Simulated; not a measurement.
# CCl (quartet): PBE, BLYP, r2SCAN, B97M-V, PBE0, B3LYP over vertical spin and charge gaps, def2-QZVPP

Aim: run CCl (quartet) with these functionals over vertical spin and charge gaps, and hold them against the top wave-function level at the same points.

The runs use an electronic-structure code, Gaussian basis; def2-QZVPP, all electrons in the functionals.

Plan: PBE, BLYP, r2SCAN, B97M-V, PBE0, B3LYP, at charge 0, quartet; charge 0, doublet; charge 0, sextet; charge 1, triplet; charge 1, quintet.

### 1 The geometry

The geometry is a PBE0/def2-TZVP stationary point (not a proven minimum).

2 atoms, charge 0, spin multiplicity 4.

Atoms are counted from 1 here; the program's logs count them from 0.

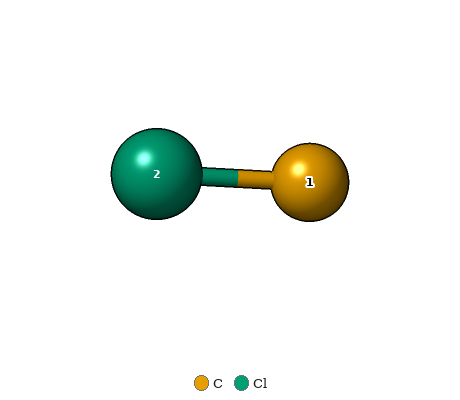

The structure; carbon amber, chlorine teal; atoms are numbered from 1 in the order of the file.

No dispersion term is added; B97M-V holds VV10 nonlocal correlation. B3LYP takes the VWN-RPA correlation.

The geometry shown and the zero of energy belong to the point charge 0, quartet. The yardstick, UCCSD(T), and other wave-function levels (R restricted, U unrestricted, valence and pair active spaces) come from earlier runs.

### 2 PBE, charge 0, quartet

in.yaml reads:

```yaml
crystal:
  periodic: [false, false, false]
  atoms:
    - {symbol: C, position_ang: [0.000000, 0.000000, 0.000000]}
    - {symbol: Cl, position_ang: [0.000000, 0.000000, 1.644200]}
basis:
  gaussian: {orbitals: "def2-QZVPP.json"}
magnetization: {spin_polarized: true, initial_magnetization: 3}
hamiltonian: {xc: {name: PBE}}
output: {orbitals: {seedname: orbitals}}
```

Launch:

```bash
> dft run in.yaml --threads 1 --pin off --events-out ev --progress --plain --max-ram 2393MiB
```

Output:

```text
Functional definition: PBE
  name "PBE"
  cite "Perdew, Burke & Ernzerhof, Phys. Rev. Lett. 77, 3865 (1996) doi:10.1103/PhysRevLett.77.3865"
  parent pbe
  parameter kappa = 0.804
  parameter beta = 0.06672455060314922
  exchange = pbe_x(kappa = kappa, mu = beta*pi^2/3)
  correlation = pbe_c(beta = beta)
497 factors; their error is unknown
mean field evaluation 1: about -13542.3338 eV, gradient 3.0e1 eV
mean field evaluation 2: about -13527.5496 eV, gradient 5.9e1 eV
mean field evaluation 4: about -13547.3784 eV, gradient 1.8e0 eV
mean field evaluation 8: about -13547.3868 eV, gradient 3.8e-2 eV
mean field -13547.38682883 eV, -497.8572832110 hartree, gradient 4.5e-5 eV, S^2 3.754534; 0 other end points of the search recorded, 0 dependent functions left out
reference -13547.38686127 eV, -497.8572844029 hartree; 13, 10 occupied and 114, 117 virtual orbitals, 497 factors
Total energy: -13547.38686127 eV, -497.8572844029 hartree
```

It took 1.6 s on 1 thread of Arm Neoverse V2, shared host.

From the report: ⟨S²⟩ of the determinant 3.755 (pure quartet: 3.75).

### 3 PBE, charge 0, doublet

in.yaml: that of step 2 with these lines changed.

```diff
@@ -7,3 +7,3 @@
   gaussian: {orbitals: "def2-QZVPP.json"}
-magnetization: {spin_polarized: true, initial_magnetization: 3}
+magnetization: {spin_polarized: true, initial_magnetization: 1}
 hamiltonian: {xc: {name: PBE}}
```

The command is unchanged.

Output, cut to the lines that bear on the results:

```text
Functional definition: PBE
  name "PBE"
  cite "Perdew, Burke & Ernzerhof, Phys. Rev. Lett. 77, 3865 (1996) doi:10.1103/PhysRevLett.77.3865"
  parent pbe
[...]
497 factors; their error is unknown
[...]
mean field -13549.80249288 eV, -497.9460572274 hartree, gradient 2.6e-5 eV, S^2 0.753793; 3 other end points of the search recorded, 0 dependent functions left out
reference -13549.80252386 eV, -497.9460583657 hartree; 12, 11 occupied and 115, 116 virtual orbitals, 497 factors
Total energy: -13549.80252386 eV, -497.9460583657 hartree
```

Run time: 2.4 s. Hardware: 1 thread of Arm Neoverse V2, shared host.

From the report: ⟨S²⟩ of the determinant 0.754 (pure doublet: 0.75).

From charge 0, quartet: -233.1 kJ/mol.

### 4 PBE, charge 0, sextet

in.yaml: that of step 3 with these lines changed.

```diff
@@ -7,3 +7,3 @@
   gaussian: {orbitals: "def2-QZVPP.json"}
-magnetization: {spin_polarized: true, initial_magnetization: 1}
+magnetization: {spin_polarized: true, initial_magnetization: 5}
 hamiltonian: {xc: {name: PBE}}
```

Same command.

Output, cut to the lines that bear on the results:

```text
Functional definition: PBE
  name "PBE"
  cite "Perdew, Burke & Ernzerhof, Phys. Rev. Lett. 77, 3865 (1996) doi:10.1103/PhysRevLett.77.3865"
  parent pbe
[...]
497 factors; their error is unknown
[...]
mean field -13538.68341414 eV, -497.5374386205 hartree, gradient 9.4e-6 eV, S^2 8.754803; 3 other end points of the search recorded, 0 dependent functions left out
reference -13538.68344518 eV, -497.5374397612 hartree; 14, 9 occupied and 113, 118 virtual orbitals, 497 factors
Total energy: -13538.68344518 eV, -497.5374397612 hartree
```

Wall time 3.9 s (1 thread of Arm Neoverse V2, shared host).

From the report: ⟨S²⟩ of the determinant 8.755 (pure sextet: 8.75).

From charge 0, quartet: +839.8 kJ/mol.

### 5 PBE, charge 1, triplet

in.yaml: that of step 4 with these lines changed.

```diff
@@ -7,3 +7,4 @@
   gaussian: {orbitals: "def2-QZVPP.json"}
-magnetization: {spin_polarized: true, initial_magnetization: 5}
+total_charge: 1
+magnetization: {spin_polarized: true, initial_magnetization: 2}
 hamiltonian: {xc: {name: PBE}}
```

The command is unchanged.

Output, cut to the lines that bear on the results:

```text
Functional definition: PBE
  name "PBE"
  cite "Perdew, Burke & Ernzerhof, Phys. Rev. Lett. 77, 3865 (1996) doi:10.1103/PhysRevLett.77.3865"
  parent pbe
[...]
497 factors; their error is unknown
[...]
mean field -13537.82195966 eV, -497.5057807521 hartree, gradient 5.2e-5 eV, S^2 2.024544; 7 other end points of the search recorded, 0 dependent functions left out
reference -13537.82199287 eV, -497.5057819728 hartree; 12, 10 occupied and 115, 117 virtual orbitals, 497 factors
Total energy: -13537.82199287 eV, -497.5057819728 hartree
```

Wall time 6 s (1 thread of Arm Neoverse V2, shared host).

From the report: ⟨S²⟩ of the determinant 2.025 (pure triplet: 2.00).

From charge 0, quartet: +922.9 kJ/mol.

### 6 PBE, charge 1, quintet

in.yaml: that of step 5 with these lines changed.

```diff
@@ -8,3 +8,3 @@
 total_charge: 1
-magnetization: {spin_polarized: true, initial_magnetization: 2}
+magnetization: {spin_polarized: true, initial_magnetization: 4}
 hamiltonian: {xc: {name: PBE}}
```

Same command.

Output, cut to the lines that bear on the results:

```text
Functional definition: PBE
  name "PBE"
  cite "Perdew, Burke & Ernzerhof, Phys. Rev. Lett. 77, 3865 (1996) doi:10.1103/PhysRevLett.77.3865"
  parent pbe
[...]
497 factors; their error is unknown
[...]
mean field -13533.91625632 eV, -497.3622488019 hartree, gradient 2.3e-5 eV, S^2 6.004547; 1 other end points of the search recorded, 0 dependent functions left out
reference -13533.91629366 eV, -497.3622501742 hartree; 13, 9 occupied and 114, 118 virtual orbitals, 497 factors
Total energy: -13533.91629366 eV, -497.3622501742 hartree
```

Run time: 2.4 s. Hardware: 1 thread of Arm Neoverse V2, shared host.

From the report: ⟨S²⟩ of the determinant 6.005 (pure quintet: 6.00).

From charge 0, quartet: +1299.7 kJ/mol.

### 7 BLYP, charge 0, quartet

in.yaml reads:

```yaml
crystal:
  periodic: [false, false, false]
  atoms:
    - {symbol: C, position_ang: [0.000000, 0.000000, 0.000000]}
    - {symbol: Cl, position_ang: [0.000000, 0.000000, 1.644200]}
basis:
  gaussian: {orbitals: "def2-QZVPP.json"}
magnetization: {spin_polarized: true, initial_magnetization: 3}
hamiltonian: {xc: {name: BLYP}}
```

The command is unchanged.

Output, cut to the lines that bear on the results:

```text
Functional definition: BLYP
  name "BLYP"
  cite "Becke, Phys. Rev. A 38, 3098 (1988) doi:10.1103/PhysRevA.38.3098"
  cite "Lee, Yang & Parr, Phys. Rev. B 37, 785 (1988) doi:10.1103/PhysRevB.37.785"
[...]
497 factors; their error is unknown
[...]
mean field -13553.40064453 eV, -498.0782868614 hartree, gradient 6.1e-6 eV, S^2 3.754420; 2 other end points of the search recorded, 0 dependent functions left out
reference -13553.40088979 eV, -498.0782958746 hartree; 13, 10 occupied and 114, 117 virtual orbitals, 497 factors
Total energy: -13553.40088979 eV, -498.0782958746 hartree
```

Run time: 3.3 s. Hardware: 1 thread of Arm Neoverse V2, shared host.

From the report: ⟨S²⟩ of the determinant 3.754 (pure quartet: 3.75).

### 8 BLYP, charge 0, doublet

in.yaml: that of step 7 with these lines changed.

```diff
@@ -7,3 +7,3 @@
   gaussian: {orbitals: "def2-QZVPP.json"}
-magnetization: {spin_polarized: true, initial_magnetization: 3}
+magnetization: {spin_polarized: true, initial_magnetization: 1}
 hamiltonian: {xc: {name: BLYP}}
```

Launched as before.

Output, cut to the lines that bear on the results:

```text
Functional definition: BLYP
  name "BLYP"
  cite "Becke, Phys. Rev. A 38, 3098 (1988) doi:10.1103/PhysRevA.38.3098"
  cite "Lee, Yang & Parr, Phys. Rev. B 37, 785 (1988) doi:10.1103/PhysRevB.37.785"
[...]
497 factors; their error is unknown
[...]
mean field -13556.08671568 eV, -498.1769981557 hartree, gradient 2.3e-5 eV, S^2 0.753498; 3 other end points of the search recorded, 0 dependent functions left out
reference -13556.08696131 eV, -498.1770071824 hartree; 12, 11 occupied and 115, 116 virtual orbitals, 497 factors
Total energy: -13556.08696131 eV, -498.1770071824 hartree
```

It took 2.6 s on 1 thread of Arm Neoverse V2, shared host.

From the report: ⟨S²⟩ of the determinant 0.753 (pure doublet: 0.75).

From charge 0, quartet: -259.2 kJ/mol.

### 9 BLYP, charge 0, sextet

in.yaml: that of step 8 with these lines changed.

```diff
@@ -7,3 +7,3 @@
   gaussian: {orbitals: "def2-QZVPP.json"}
-magnetization: {spin_polarized: true, initial_magnetization: 1}
+magnetization: {spin_polarized: true, initial_magnetization: 5}
 hamiltonian: {xc: {name: BLYP}}
```

Same command.

Output, cut to the lines that bear on the results:

```text
Functional definition: BLYP
  name "BLYP"
  cite "Becke, Phys. Rev. A 38, 3098 (1988) doi:10.1103/PhysRevA.38.3098"
  cite "Lee, Yang & Parr, Phys. Rev. B 37, 785 (1988) doi:10.1103/PhysRevB.37.785"
[...]
497 factors; their error is unknown
[...]
mean field -13544.57288227 eV, -497.7538725822 hartree, gradient 2.9e-5 eV, S^2 8.754363; 4 other end points of the search recorded, 0 dependent functions left out
reference -13544.57311838 eV, -497.7538812590 hartree; 14, 9 occupied and 113, 118 virtual orbitals, 497 factors
Total energy: -13544.57311838 eV, -497.7538812590 hartree
```

It took 3.9 s on 1 thread of Arm Neoverse V2, shared host.

From the report: ⟨S²⟩ of the determinant 8.754 (pure sextet: 8.75).

From charge 0, quartet: +851.8 kJ/mol.

### 10 BLYP, charge 1, triplet

in.yaml: that of step 9 with these lines changed.

```diff
@@ -7,3 +7,4 @@
   gaussian: {orbitals: "def2-QZVPP.json"}
-magnetization: {spin_polarized: true, initial_magnetization: 5}
+total_charge: 1
+magnetization: {spin_polarized: true, initial_magnetization: 2}
 hamiltonian: {xc: {name: BLYP}}
```

Same command.

Output, cut to the lines that bear on the results:

```text
Functional definition: BLYP
  name "BLYP"
  cite "Becke, Phys. Rev. A 38, 3098 (1988) doi:10.1103/PhysRevA.38.3098"
  cite "Lee, Yang & Parr, Phys. Rev. B 37, 785 (1988) doi:10.1103/PhysRevB.37.785"
[...]
497 factors; their error is unknown
[...]
mean field -13544.10952067 eV, -497.7368443574 hartree, gradient 6.1e-5 eV, S^2 2.014635; 8 other end points of the search recorded, 0 dependent functions left out
reference -13544.10976260 eV, -497.7368532483 hartree; 12, 10 occupied and 115, 117 virtual orbitals, 497 factors
Total energy: -13544.10976260 eV, -497.7368532483 hartree
```

Wall time 7 s (1 thread of Arm Neoverse V2, shared host).

From the report: ⟨S²⟩ of the determinant 2.015 (pure triplet: 2.00).

From charge 0, quartet: +896.5 kJ/mol.

### 11 BLYP, charge 1, quintet

in.yaml: that of step 10 with these lines changed.

```diff
@@ -8,3 +8,3 @@
 total_charge: 1
-magnetization: {spin_polarized: true, initial_magnetization: 2}
+magnetization: {spin_polarized: true, initial_magnetization: 4}
 hamiltonian: {xc: {name: BLYP}}
```

Same command.

Output, cut to the lines that bear on the results:

```text
Functional definition: BLYP
  name "BLYP"
  cite "Becke, Phys. Rev. A 38, 3098 (1988) doi:10.1103/PhysRevA.38.3098"
  cite "Lee, Yang & Parr, Phys. Rev. B 37, 785 (1988) doi:10.1103/PhysRevB.37.785"
[...]
497 factors; their error is unknown
[...]
mean field -13539.99020162 eV, -497.5854621746 hartree, gradient 2.1e-5 eV, S^2 6.003886; 2 other end points of the search recorded, 0 dependent functions left out
reference -13539.99045623 eV, -497.5854715311 hartree; 13, 9 occupied and 114, 118 virtual orbitals, 497 factors
Total energy: -13539.99045623 eV, -497.5854715311 hartree
```

It took 2.7 s on 1 thread of Arm Neoverse V2, shared host.

From the report: ⟨S²⟩ of the determinant 6.004 (pure quintet: 6.00).

From charge 0, quartet: +1293.9 kJ/mol.

### 12 r2SCAN, charge 0, quartet

in.yaml reads:

```yaml
crystal:
  periodic: [false, false, false]
  atoms:
    - {symbol: C, position_ang: [0.000000, 0.000000, 0.000000]}
    - {symbol: Cl, position_ang: [0.000000, 0.000000, 1.644200]}
basis:
  gaussian: {orbitals: "def2-QZVPP.json"}
magnetization: {spin_polarized: true, initial_magnetization: 3}
hamiltonian: {xc: {name: r2SCAN}}
```

Same command.

Output, cut to the lines that bear on the results:

```text
Functional definition: r2SCAN
  name "r2SCAN"
  cite "Furness, Kaplan, Ning, Perdew & Sun, J. Phys. Chem. Lett. 11, 8208 (2020) doi:10.1021/acs.jpclett.0c02405"
  cite "Furness, Kaplan, Ning, Perdew & Sun, J. Phys. Chem. Lett. 11, 9248 (2020) doi:10.1021/acs.jpclett.0c03077"
  parent r2scan
[...]
497 factors; their error is unknown
[...]
mean field -13552.70170123 eV, -498.0526011689 hartree, gradient 2.2e-5 eV, S^2 3.758997; 0 other end points of the search recorded, 0 dependent functions left out
reference -13552.70171301 eV, -498.0526016018 hartree; 13, 10 occupied and 114, 117 virtual orbitals, 497 factors
Total energy: -13552.70171301 eV, -498.0526016018 hartree
```

Run time: 4.2 s. Hardware: 1 thread of Arm Neoverse V2, shared host.

From the report: ⟨S²⟩ of the determinant 3.759 (pure quartet: 3.75).

### 13 r2SCAN, charge 0, doublet

in.yaml: that of step 12 with these lines changed.

```diff
@@ -7,3 +7,3 @@
   gaussian: {orbitals: "def2-QZVPP.json"}
-magnetization: {spin_polarized: true, initial_magnetization: 3}
+magnetization: {spin_polarized: true, initial_magnetization: 1}
 hamiltonian: {xc: {name: r2SCAN}}
```

The command is unchanged.

Output, cut to the lines that bear on the results:

```text
Functional definition: r2SCAN
  name "r2SCAN"
  cite "Furness, Kaplan, Ning, Perdew & Sun, J. Phys. Chem. Lett. 11, 8208 (2020) doi:10.1021/acs.jpclett.0c02405"
  cite "Furness, Kaplan, Ning, Perdew & Sun, J. Phys. Chem. Lett. 11, 9248 (2020) doi:10.1021/acs.jpclett.0c03077"
  parent r2scan
[...]
497 factors; their error is unknown
[...]
mean field -13554.73095159 eV, -498.1271747443 hartree, gradient 5.5e-5 eV, S^2 0.756698; 2 other end points of the search recorded, 0 dependent functions left out
reference -13554.73096248 eV, -498.1271751446 hartree; 12, 11 occupied and 115, 116 virtual orbitals, 497 factors
Total energy: -13554.73096248 eV, -498.1271751446 hartree
```

Run time: 6 s. Hardware: 1 thread of Arm Neoverse V2, shared host.

From the report: ⟨S²⟩ of the determinant 0.757 (pure doublet: 0.75).

From charge 0, quartet: -195.8 kJ/mol.

### 14 r2SCAN, charge 0, sextet

in.yaml: that of step 13 with these lines changed.

```diff
@@ -7,3 +7,3 @@
   gaussian: {orbitals: "def2-QZVPP.json"}
-magnetization: {spin_polarized: true, initial_magnetization: 1}
+magnetization: {spin_polarized: true, initial_magnetization: 5}
 hamiltonian: {xc: {name: r2SCAN}}
```

Launched as before.

Output, cut to the lines that bear on the results:

```text
Functional definition: r2SCAN
  name "r2SCAN"
  cite "Furness, Kaplan, Ning, Perdew & Sun, J. Phys. Chem. Lett. 11, 8208 (2020) doi:10.1021/acs.jpclett.0c02405"
  cite "Furness, Kaplan, Ning, Perdew & Sun, J. Phys. Chem. Lett. 11, 9248 (2020) doi:10.1021/acs.jpclett.0c03077"
  parent r2scan
[...]
497 factors; their error is unknown
[...]
mean field -13544.04965046 eV, -497.7346441677 hartree, gradient 4.5e-5 eV, S^2 8.760208; 1 other end points of the search recorded, 0 dependent functions left out
reference -13544.04966181 eV, -497.7346445849 hartree; 14, 9 occupied and 113, 118 virtual orbitals, 497 factors
Total energy: -13544.04966181 eV, -497.7346445849 hartree
```

Run time: 5.5 s. Hardware: 1 thread of Arm Neoverse V2, shared host.

From the report: ⟨S²⟩ of the determinant 8.760 (pure sextet: 8.75).

From charge 0, quartet: +834.8 kJ/mol.

### 15 r2SCAN, charge 1, triplet

in.yaml: that of step 14 with these lines changed.

```diff
@@ -7,3 +7,4 @@
   gaussian: {orbitals: "def2-QZVPP.json"}
-magnetization: {spin_polarized: true, initial_magnetization: 5}
+total_charge: 1
+magnetization: {spin_polarized: true, initial_magnetization: 2}
 hamiltonian: {xc: {name: r2SCAN}}
```

Launched as before.

Output, cut to the lines that bear on the results:

```text
Functional definition: r2SCAN
  name "r2SCAN"
  cite "Furness, Kaplan, Ning, Perdew & Sun, J. Phys. Chem. Lett. 11, 8208 (2020) doi:10.1021/acs.jpclett.0c02405"
  cite "Furness, Kaplan, Ning, Perdew & Sun, J. Phys. Chem. Lett. 11, 9248 (2020) doi:10.1021/acs.jpclett.0c03077"
  parent r2scan
[...]
497 factors; their error is unknown
[...]
mean field -13542.87107237 eV, -497.6913322218 hartree, gradient 1.6e-5 eV, S^2 2.037104; 1 other end points of the search recorded, 0 dependent functions left out
reference -13542.87108330 eV, -497.6913326235 hartree; 12, 10 occupied and 115, 117 virtual orbitals, 497 factors
Total energy: -13542.87108330 eV, -497.6913326235 hartree
```

Run time: 6 s. Hardware: 1 thread of Arm Neoverse V2, shared host.

From the report: ⟨S²⟩ of the determinant 2.037 (pure triplet: 2.00).

From charge 0, quartet: +948.5 kJ/mol.

### 16 r2SCAN, charge 1, quintet

in.yaml: that of step 15 with these lines changed.

```diff
@@ -8,3 +8,3 @@
 total_charge: 1
-magnetization: {spin_polarized: true, initial_magnetization: 2}
+magnetization: {spin_polarized: true, initial_magnetization: 4}
 hamiltonian: {xc: {name: r2SCAN}}
```

Launched as before.

Output, cut to the lines that bear on the results:

```text
Functional definition: r2SCAN
  name "r2SCAN"
  cite "Furness, Kaplan, Ning, Perdew & Sun, J. Phys. Chem. Lett. 11, 8208 (2020) doi:10.1021/acs.jpclett.0c02405"
  cite "Furness, Kaplan, Ning, Perdew & Sun, J. Phys. Chem. Lett. 11, 9248 (2020) doi:10.1021/acs.jpclett.0c03077"
  parent r2scan
[...]
497 factors; their error is unknown
[...]
mean field -13539.33520815 eV, -497.5613916086 hartree, gradient 3.7e-5 eV, S^2 6.009356; 1 other end points of the search recorded, 0 dependent functions left out
reference -13539.33522057 eV, -497.5613920648 hartree; 13, 9 occupied and 114, 118 virtual orbitals, 497 factors
Total energy: -13539.33522057 eV, -497.5613920648 hartree
```

Wall time 5.5 s (1 thread of Arm Neoverse V2, shared host).

From the report: ⟨S²⟩ of the determinant 6.009 (pure quintet: 6.00).

From charge 0, quartet: +1289.7 kJ/mol.

### 17 B97M-V, charge 0, quartet

in.yaml reads:

```yaml
crystal:
  periodic: [false, false, false]
  atoms:
    - {symbol: C, position_ang: [0.000000, 0.000000, 0.000000]}
    - {symbol: Cl, position_ang: [0.000000, 0.000000, 1.644200]}
basis:
  gaussian: {orbitals: "def2-QZVPP.json"}
magnetization: {spin_polarized: true, initial_magnetization: 3}
hamiltonian: {xc: {name: B97M-V}}
```

Same command.

Output, cut to the lines that bear on the results:

```text
Functional definition: B97M-V
  name "B97M-V"
  cite "Mardirossian & Head-Gordon, J. Chem. Phys. 142, 074111 (2015) doi:10.1063/1.4907719"
  cite "Becke, J. Chem. Phys. 107, 8554 (1997) doi:10.1063/1.475007"
  cite "Vydrov & Van Voorhis, J. Chem. Phys. 133, 244103 (2010) doi:10.1063/1.3521275"
  # Of w^i u^j: cxij and so on, Table III.
[...]
  gx(w, u) = cx00 + cx01*u + cx02*u^2 + (cx10 + cx11*u)*w
[...]
  gos(w, u) = cos00 + cos01*u + cos03*u^3 + cos10*w + cos32*w^3*u^2
[...]
      + integral(e_c_pw_mod_opposite_spin*gos(b97_w_opposite, b97_u_opposite)) + vv10(b, c)
497 factors; their error is unknown
[...]
mean field -13550.49065620 eV, -497.9713467630 hartree, gradient 9.2e-6 eV, S^2 3.756919; 0 other end points of the search recorded, 0 dependent functions left out
reference -13550.49070245 eV, -497.9713484626 hartree; 13, 10 occupied and 114, 117 virtual orbitals, 497 factors
Total energy: -13550.49070245 eV, -497.9713484626 hartree
```

Run time: 6 s. Hardware: 1 thread of Arm Neoverse V2, shared host.

From the report: ⟨S²⟩ of the determinant 3.757 (pure quartet: 3.75).

### 18 B97M-V, charge 0, doublet

in.yaml: that of step 17 with these lines changed.

```diff
@@ -7,3 +7,3 @@
   gaussian: {orbitals: "def2-QZVPP.json"}
-magnetization: {spin_polarized: true, initial_magnetization: 3}
+magnetization: {spin_polarized: true, initial_magnetization: 1}
 hamiltonian: {xc: {name: B97M-V}}
```

Same command.

Output, cut to the lines that bear on the results:

```text
Functional definition: B97M-V
  name "B97M-V"
  cite "Mardirossian & Head-Gordon, J. Chem. Phys. 142, 074111 (2015) doi:10.1063/1.4907719"
  cite "Becke, J. Chem. Phys. 107, 8554 (1997) doi:10.1063/1.475007"
  cite "Vydrov & Van Voorhis, J. Chem. Phys. 133, 244103 (2010) doi:10.1063/1.3521275"
  # Of w^i u^j: cxij and so on, Table III.
[...]
  gx(w, u) = cx00 + cx01*u + cx02*u^2 + (cx10 + cx11*u)*w
[...]
  gos(w, u) = cos00 + cos01*u + cos03*u^3 + cos10*w + cos32*w^3*u^2
[...]
      + integral(e_c_pw_mod_opposite_spin*gos(b97_w_opposite, b97_u_opposite)) + vv10(b, c)
497 factors; their error is unknown
[...]
mean field -13552.93654359 eV, -498.0612314668 hartree, gradient 8.7e-5 eV, S^2 0.755309; 1 other end points of the search recorded, 0 dependent functions left out
reference -13552.93658767 eV, -498.0612330863 hartree; 12, 11 occupied and 115, 116 virtual orbitals, 497 factors
Total energy: -13552.93658767 eV, -498.0612330863 hartree
```

Run time: 8 s. Hardware: 1 thread of Arm Neoverse V2, shared host.

From the report: ⟨S²⟩ of the determinant 0.755 (pure doublet: 0.75).

From charge 0, quartet: -236.0 kJ/mol.

[end of part 1 of 2]
